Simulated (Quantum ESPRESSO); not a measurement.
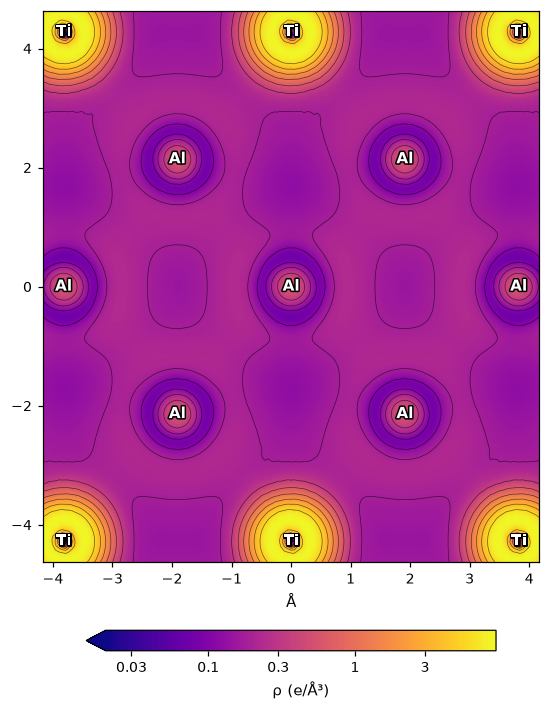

*TiAl₃. Valence charge density (pseudo) on the (100) plane of the conventional cell.*

Space group I4/mmm; a structure from a database of computed crystals, not necessarily the ambient phase; computed pressure about 2 GPa in this cell.

Level of theory: Quantum ESPRESSO 7.5, Kohn-Sham DFT of a periodic cell, PBE, SSSP 1.3 efficiency PBE.

In a pseudopotential calculation such maps are meaningful between the atoms, not at the nuclei.

Read the bonding off the picture.

Answer.
- The plane passes through Ti and Al nuclei.
- Ti–Al (2.87 Å): the density is about 0.2 e/Å³ at the midpoint.
- Al–Al (2.87 Å): the density is about 0.21 e/Å³ at the midpoint.
- Between the atoms the lowest density in this plane is 0.13 e/Å³.

Cost: the PBE single point behind this (4 atoms in its input) needed 3.5 min on 2 MPI ranks of AMD EPYC 7571. The host was shared with other jobs.
